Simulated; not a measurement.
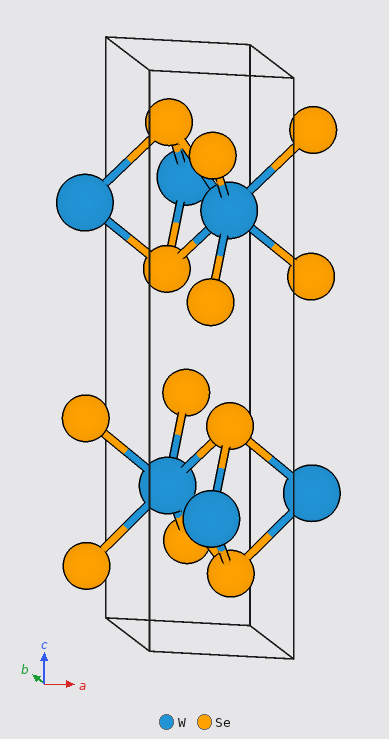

The image is a ball-and-stick drawing of a crystal, viewed slightly off an axis. The wireframe shows the unit cell. The first bonded neighbours in the surrounding cells are also shown.

WSe$_{2}$, a = 3.27 Å, b = 3.27 Å, c = 13.22 Å, α = 90.00°, β = 90.00°, γ = 120.00°.

All computed values are from DFT PBEsol, scalar-relativistic, plane waves, PAW. Settings: a kinetic-energy cutoff of 420 eV, k-points on a 12×12×2 grid, Gaussian smearing of 0.05 eV, no spin polarisation.

Question: Metal or not?

Answer: A semiconductor at this level, with a gap of 1.02 eV on the k-mesh (the true edges may lie between mesh points, so the gap can be somewhat smaller).

Question: What pressure does the calculation give for this cell?

Answer: The computed pressure is 0.3 GPa (compressed: it would expand).

The cell started as a structure as deposited in the Crystallography Open Database. The cell was then strained or its atoms displaced on purpose. A calculation with the program used it as input.

At this level of theory the cell isn't at rest (forces up to 0.7 eV/Å), so its distances can differ from those at equilibrium, the more so the softer the solid.

Run time: the PBEsol single point behind this (6 atoms in its input) took 86 s (wall time) on one thread of Arm Neoverse V1, with a peak memory of 0.86 GiB. The command was `dft run input.yaml --threads 1 --pin off --max-ram 2560MiB --backend cpu --events-out ev --progress --plain --runs-dir out`. The host was shared, and the program was a development build.
